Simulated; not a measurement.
# NO+: single points with varied inputs

How do the results and run time of NO+ respond when the settings are drawn wide?

Method: the settings change from run to run; program: unnamed code, Gaussian basis.

## (1) The molecule

The structure was relaxed beforehand with PBE0-D4 in a triple-zeta def2 set.

SMILES `N#[O+]`, 2 atoms, charge 1, spin multiplicity 1.

Atoms are counted from 1 here; the program's logs count them from 0.

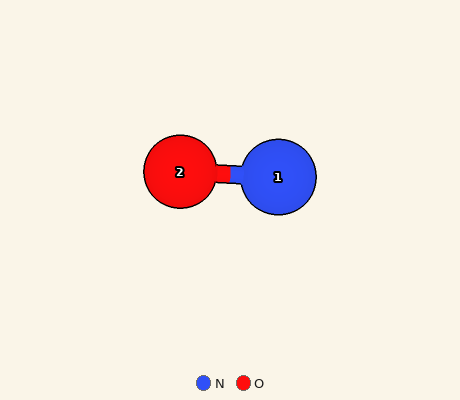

The structure; nitrogen blue, oxygen red; atoms are numbered from 1 in the order of the file.

Coordinates:

```xyz
2
NO
N     0.00000    0.00000    0.00478
O     0.00000    0.00000    1.05844
```

## (2) wPBEh/def2-SVP

This run has multiplicity 3.

Input file in.yaml:

```yaml
crystal:
  periodic: [false, false, false]
  atoms:
    - {symbol: N, position_ang: [0.000000, -0.000000, 0.004778]}
    - {symbol: O, position_ang: [-0.000000, 0.000000, 1.058442]}
basis:
  gaussian: {orbitals: def2-SVP}
total_charge: 1
magnetization: {spin_polarized: true, initial_magnetization: 2}
hamiltonian: {xc: {name: wPBEh}}
output: {forces: true}
```

Command:

```
$ dft run in.yaml --threads 2 --pin off --events-out ev --progress --plain --max-ram 32768MiB --backend cpu
```

What it wrote:

```text
Functional definition: wPBEh
  name "wPBEh"
  cite "Heyd, Scuseria & Ernzerhof, J. Chem. Phys. 118, 8207 (2003) doi:10.1063/1.1564060"
  cite "Krukau, Vydrov, Izmaylov & Scuseria, J. Chem. Phys. 125, 224106 (2006) doi:10.1063/1.2404663"
  cite "Heyd & Scuseria, J. Chem. Phys. 120, 7274 (2004) doi:10.1063/1.1668634"
  cite "Ernzerhof & Perdew, J. Chem. Phys. 109, 3313 (1998) doi:10.1063/1.476928"
  cite "Perdew, Burke & Ernzerhof, Phys. Rev. Lett. 77, 3865 (1996) doi:10.1103/PhysRevLett.77.3865"
  parent pbe
  parameter a = 0.25
  parameter omega = 0.11/bohr
  exchange = wpbe_x - a*pbe_x_sr(omega) + a*exact_x_sr(omega)
  correlation = pbe_c
270 factors; integrals over basis functions are off by at most 1.1e-3 eV
24 factors; integrals over basis functions are off by at most 4.7e-7 eV
mean field evaluation 1: about -3505.6738 eV, gradient 4.0e1 eV
mean field evaluation 2: about -3474.3749 eV, gradient 9.7e1 eV
mean field evaluation 4: about -3511.1076 eV, gradient 2.1e0 eV
mean field evaluation 8: about -3511.1345 eV, gradient 9.5e-2 eV
mean field evaluation 16: about -3511.1347 eV, gradient 2.1e-5 eV
mean field -3511.13474856 eV, -129.0318220770 hartree, gradient 2.1e-5 eV, S^2 2.014503; 1 other end points of the search recorded, 0 dependent functions left out
the calculation of the forces begins
reference -3511.13475781 eV, -129.0318224171 hartree; 8, 6 occupied and 20, 22 virtual orbitals, 270 factors
Total energy: -3511.13475781 eV, -129.0318224171 hartree
Atom 0 at     0.000000    -0.000000     0.004778 Å, force    -0.000000     0.000000   -14.906059 eV/Å
Atom 1 at    -0.000000     0.000000     1.058442 Å, force     0.000000    -0.000000    14.906059 eV/Å
Dipole moment:     0.000000    -0.000000    -0.355095 e Å
```

Wall time 0.55 s (2 threads of AMD EPYC 7R13, shared host).

Largest force 14.906 eV/Å, ⟨S²⟩ 2.015.

## (3) r2SCAN0/aug-cc-pVDZ

This run has charge +2, multiplicity 2, a point charge of 0.50 e beside it.

Input file in.yaml:

```yaml
crystal:
  periodic: [false, false, false]
  atoms:
    - {symbol: N, position_ang: [0.000000, -0.000000, 0.004778]}
    - {symbol: O, position_ang: [-0.000000, 0.000000, 1.058442]}
basis:
  gaussian: {orbitals: aug-cc-pVDZ, point_charges: [{charge: 0.50, position_ang: [3.940, 0.648, -0.933]}]}
total_charge: 2
magnetization: {spin_polarized: true, initial_magnetization: 1}
hamiltonian: {xc: {name: r2SCAN0}}
output: {forces: true}
```

Same command.

What it wrote:

```text
Functional definition: r2SCAN0
  name "r2SCAN0"
  cite "Bursch, Neugebauer, Ehlert & Grimme, J. Chem. Phys. 156, 134105 (2022) doi:10.1063/5.0086040"
  cite "Furness, Kaplan, Ning, Perdew & Sun, J. Phys. Chem. Lett. 11, 8208 (2020) doi:10.1021/acs.jpclett.0c02405"
  cite "Furness, Kaplan, Ning, Perdew & Sun, J. Phys. Chem. Lett. 11, 9248 (2020) doi:10.1021/acs.jpclett.0c03077"
  parent r2scan
  parameter a = 0.25
  parameter k0 = 0.174
  parameter k1 = 0.065
  parameter a1 = 4.9479
  exchange = (1 - a)*r2scan_x(k0 = k0, k1 = k1, a1 = a1) + a*exact_x
  correlation = r2scan_c
404 factors; their error is unknown
mean field evaluation 1: about -3476.6550 eV, gradient 6.4e1 eV
mean field evaluation 2: about -3400.7842 eV, gradient 1.4e2 eV
mean field evaluation 4: about -3489.9849 eV, gradient 2.6e0 eV
mean field evaluation 8: about -3490.0665 eV, gradient 1.7e-1 eV
mean field evaluation 16: about -3490.0741 eV, gradient 3.0e-4 eV
mean field -3490.07413754 eV, -128.2578588972 hartree, gradient 5.3e-5 eV, S^2 0.819533; 0 other end points of the search recorded, 0 dependent functions left out
the calculation of the forces begins
reference -3490.07415330 eV, -128.2578594764 hartree; 7, 6 occupied and 39, 40 virtual orbitals, 404 factors
Total energy: -3490.07415330 eV, -128.2578594764 hartree
Atom 0 at     0.000000    -0.000000     0.004778 Å, force    -0.571745    -0.094033    -2.786267 eV/Å
Atom 1 at    -0.000000     0.000000     1.058442 Å, force    -0.183590    -0.030194     3.015144 eV/Å
Dipole moment:    -0.019303    -0.003175    -0.433416 e Å
```

Run time: 1.1 s. Hardware: 2 threads of AMD EPYC 7R13, shared host.

Largest force 3.021 eV/Å, ⟨S²⟩ 0.820.

## (4) wB97X-V/def2-TZVPD

Options: relativity set to scalar, high accuracy, the search for lower states set to full.

Input file in.yaml:

```yaml
crystal:
  periodic: [false, false, false]
  atoms:
    - {symbol: N, position_ang: [0.000000, -0.000000, 0.004778]}
    - {symbol: O, position_ang: [-0.000000, 0.000000, 1.058442]}
basis:
  gaussian: {orbitals: def2-TZVPD}
total_charge: 1
hamiltonian: {xc: {name: wB97X-V}, pseudopotentials: {relativity: scalar}}
accuracy: high
scf: {lower_state_search: full}
```

The command is unchanged.

What it wrote:

```text
Functional definition: wB97X-V
  name "wB97X-V"
  cite "Mardirossian & Head-Gordon, Phys. Chem. Chem. Phys. 16, 9904 (2014) doi:10.1039/C3CP54374A"
  cite "Becke, J. Chem. Phys. 107, 8554 (1997) doi:10.1063/1.475007"
  cite "Vydrov & Van Voorhis, J. Chem. Phys. 133, 244103 (2010) doi:10.1063/1.3521275"
  parameter omega = 0.3/bohr
  parameter cx = 0.167
  parameter cx1 = 0.603
  parameter cx2 = 1.194
  parameter css0 = 0.556
  parameter css1 = -0.257
  parameter cos0 = 1.219
  parameter cos1 = -1.850
  parameter b = 6.0
  parameter c = 0.01
  exchange = spin_sum(e_x_unif_sr(omega)*poly(b97_u_x, 1 - cx, cx1, cx2)) + cx*exact_x_sr(omega) + exact_x_lr(omega)
  correlation = spin_sum(e_c_pw_same_spin*poly(b97_u_same, css0, css1))
      + integral(e_c_pw_opposite_spin*poly(b97_u_opposite, cos0, cos1)) + vv10(b, c)
1060 factors; integrals over basis functions are off by at most 3.8e-9 eV
208 factors; integrals over basis functions are off by at most 1.5e-9 eV
mean field evaluation 1: about -3524.6350 eV, gradient 4.8e1 eV
mean field evaluation 2: about -3524.6354 eV, gradient 4.8e1 eV
mean field evaluation 4: about -3527.5257 eV, gradient 7.5e0 eV
mean field evaluation 8: about -3527.6143 eV, gradient 1.3e-2 eV
mean field evaluation 16: about -3527.6143 eV, gradient 2.6e-7 eV
mean field -3527.61428608 eV, -129.6374339105 hartree, gradient 4.7e-8 eV, S^2 0.000000; 0 other end points of the search recorded, 0 dependent functions left out
reference -3527.61428600 eV, -129.6374339078 hartree; 7, 7 occupied and 70, 70 virtual orbitals, 1060 factors
Total energy: -3527.61428600 eV, -129.6374339078 hartree
Relativity: scalar
```

Run time: 3.6 s. Hardware: 2 threads of AMD EPYC 7R13, shared host.

## (5) CCSDT/6-31++G**

Options: charge +2, multiplicity 2.

Input file in.yaml:

```yaml
crystal:
  periodic: [false, false, false]
  atoms:
    - {symbol: N, position_ang: [0.000000, -0.000000, 0.004778]}
    - {symbol: O, position_ang: [-0.000000, 0.000000, 1.058442]}
basis:
  gaussian: {orbitals: "6-31++G**"}
total_charge: 2
magnetization: {spin_polarized: true, initial_magnetization: 1}
hamiltonian: {xc: {name: HF}}
correlation: {method: ccsdt}
```

Launched as before.

What it wrote:

```text
Functional definition: HF
  name "HF"
  cite "Fock, Z. Phys. 61, 126 (1930) doi:10.1007/BF01340294"
  parent pbe
  exchange = exact_x
  correlation = 0
561 factors; integrals over basis functions are off by at most 1.2e-7 eV
mean field evaluation 1: about -3470.9079 eV, gradient 4.8e1 eV
mean field evaluation 2: about -3470.9171 eV, gradient 4.8e1 eV
mean field evaluation 4: about -3478.5589 eV, gradient 3.7e0 eV
mean field evaluation 8: about -3479.0979 eV, gradient 2.1e0 eV
mean field evaluation 16: about -3479.7295 eV, gradient 1.5e-3 eV
mean field evaluation 32: about -3470.9079 eV, gradient 4.8e1 eV
mean field evaluation 64: about -3477.9402 eV, gradient 3.5e-2 eV
mean field evaluation 96: about -3477.9400 eV, gradient 1.4e-4 eV
mean field evaluation 128: about -3471.3226 eV, gradient 1.1e0 eV
mean field evaluation 160: about -3471.4194 eV, gradient 5.4e-2 eV
mean field evaluation 192: about -3477.9283 eV, gradient 4.9e-1 eV
mean field -3479.72953944 eV, -127.8777019290 hartree, gradient 5.4e-6 eV, S^2 1.379687; 5 other end points of the search recorded, 0 dependent functions left out
determinant -3479.72953944 eV, -127.8777019290 hartree, with singles and doubles -3487.65795863 eV, -128.1690659602 hartree
determinant -3477.93998165 eV, -127.8119368931 hartree, with singles and doubles -3485.25618963 eV, -128.0808025773 hartree
2 core orbitals not correlated: weight in the atoms' cores, before any rotation towards them, 1.000 or more for the frozen orbitals, at most 0.000 for the correlated occupied ones
reference -3479.72953944 eV, -127.8777019290 hartree; 5, 4 occupied and 31, 32 virtual orbitals, 561 factors
second order -6.27866792 eV of doubles, -0.00000000 eV of singles
cycle   1  -6.43655714 eV  change   -1.6e-1 eV  update   1.3e-1
cycle   2  -7.21308721 eV  change   -7.8e-1 eV  update   7.2e-2
cycle   3  -8.17376253 eV  change   -9.6e-1 eV  update   6.5e-2
cycle   4  -8.29000268 eV  change   -1.2e-1 eV  update   2.9e-2
cycle   5  -8.30942409 eV  change   -1.9e-2 eV  update   2.0e-2
cycle   6  -8.42422967 eV  change   -1.1e-1 eV  update   9.8e-3
cycle   7  -8.41770155 eV  change    6.5e-3 eV  update   6.0e-3
cycle   8  -8.42505998 eV  change   -7.4e-3 eV  update   2.4e-3
cycle   9  -8.43386906 eV  change   -8.8e-3 eV  update   9.3e-4
cycle  10  -8.43027725 eV  change    3.6e-3 eV  update   6.4e-4
cycle  11  -8.43055538 eV  change   -2.8e-4 eV  update   4.3e-4
cycle  12  -8.43022672 eV  change    3.3e-4 eV  update   2.1e-4
cycle  13  -8.43062999 eV  change   -4.0e-4 eV  update   1.2e-4
cycle  14  -8.43087459 eV  change   -2.4e-4 eV  update   5.1e-5
cycle  15  -8.43090576 eV  change   -3.1e-5 eV  update   2.6e-5
cycle  16  -8.43088594 eV  change    2.0e-5 eV  update   1.2e-5
cycle  17  -8.43088967 eV  change   -3.7e-6 eV  update   3.9e-6
cycle  18  -8.43088616 eV  change    3.5e-6 eV  update   2.1e-6
cycle  19  -8.43088951 eV  change   -3.4e-6 eV  update   1.1e-6
cycle  20  -8.43088882 eV  change    6.9e-7 eV  update   6.0e-7
cycle  21  -8.43088626 eV  change    2.6e-6 eV  update   3.8e-7
cycle  22  -8.43088452 eV  change    1.7e-6 eV  update   2.2e-7
cycle  23  -8.43088372 eV  change    8.0e-7 eV  update   1.0e-7
WARN: the results are in doubt because among natural orbitals full CI differs from the method by -0.082 eV
Total energy: -3488.16042316 eV, -128.1875311912 hartree
In doubt: among natural orbitals full CI differs from the method by -0.082 eV
```

Run time: 8 s. Hardware: 2 threads of AMD EPYC 7R13, shared host.

⟨S²⟩ 1.380, T1 0.105 (high: a single determinant is a poor start). The spin excess of 0.63 shows a contaminated determinant. The log holds a warning on this run.

## (6) B2GP-PLYP/def2-mTZVP

Set apart from the defaults: multiplicity 3.

Input file in.yaml:

```yaml
crystal:
  periodic: [false, false, false]
  atoms:
    - {symbol: N, position_ang: [0.000000, -0.000000, 0.004778]}
    - {symbol: O, position_ang: [-0.000000, 0.000000, 1.058442]}
basis:
  gaussian: {orbitals: def2-mTZVP}
total_charge: 1
magnetization: {spin_polarized: true, initial_magnetization: 2}
hamiltonian: {xc: {name: B2GP-PLYP}}
output: {forces: true}
```

The command is unchanged.

What it wrote:

```text
Functional definition: B2GP-PLYP
  name "B2GP-PLYP"
  cite "Karton, Tarnopolsky, Lamère, Schatz & Martin, J. Phys. Chem. A 112, 12868 (2008) doi:10.1021/jp801805p"
  cite "Becke, Phys. Rev. A 38, 3098 (1988) doi:10.1103/PhysRevA.38.3098"
  cite "Lee, Yang & Parr, Phys. Rev. B 37, 785 (1988) doi:10.1103/PhysRevB.37.785"
  parameter a = 0.65
  parameter c = 0.36
  exchange = (1 - a)*b88_x + a*exact_x
  correlation = (1 - c)*lyp_c + c*(mp2_os + mp2_ss)
365 factors; integrals over basis functions are off by at most 6.8e-4 eV
mean field evaluation 1: about -3507.9212 eV, gradient 3.4e1 eV
mean field evaluation 2: about -3507.9289 eV, gradient 3.4e1 eV
mean field evaluation 4: about -3511.1711 eV, gradient 5.4e0 eV
mean field evaluation 8: about -3511.4234 eV, gradient 3.3e-1 eV
mean field evaluation 16: about -3511.4295 eV, gradient 9.7e-4 eV
mean field -3511.42948475 eV, -129.0426534321 hartree, gradient 1.4e-6 eV, S^2 2.046958; 2 other end points of the search recorded, 0 dependent functions left out
2 core orbitals not correlated: weight in the atoms' cores, before any rotation towards them, 1.000 or more for the frozen orbitals, at most 0.000 for the correlated occupied ones
reference -3511.42953900 eV, -129.0426554257 hartree; 6, 4 occupied and 35, 37 virtual orbitals, 365 factors
second order -9.44615227 eV of doubles, -0.00000000 eV of singles
the calculation of the forces begins
mean field evaluation 32: about -3511.4235 eV, gradient 6.4e-2 eV
Total energy: -3514.83015381 eV, -129.1676257152 hartree
Atom 0 at     0.000000    -0.000000     0.004778 Å, force    -0.000000     0.000000   -16.453610 eV/Å
Atom 1 at    -0.000000     0.000000     1.058442 Å, force    -0.000000    -0.000000    16.453610 eV/Å
Dipole moment:     0.000000     0.000000    -0.334538 e Å
```

Wall time 1.4 s (2 threads of AMD EPYC 7R13, shared host).

Largest force 16.454 eV/Å, ⟨S²⟩ 2.047.

[end of part 1 of 2]
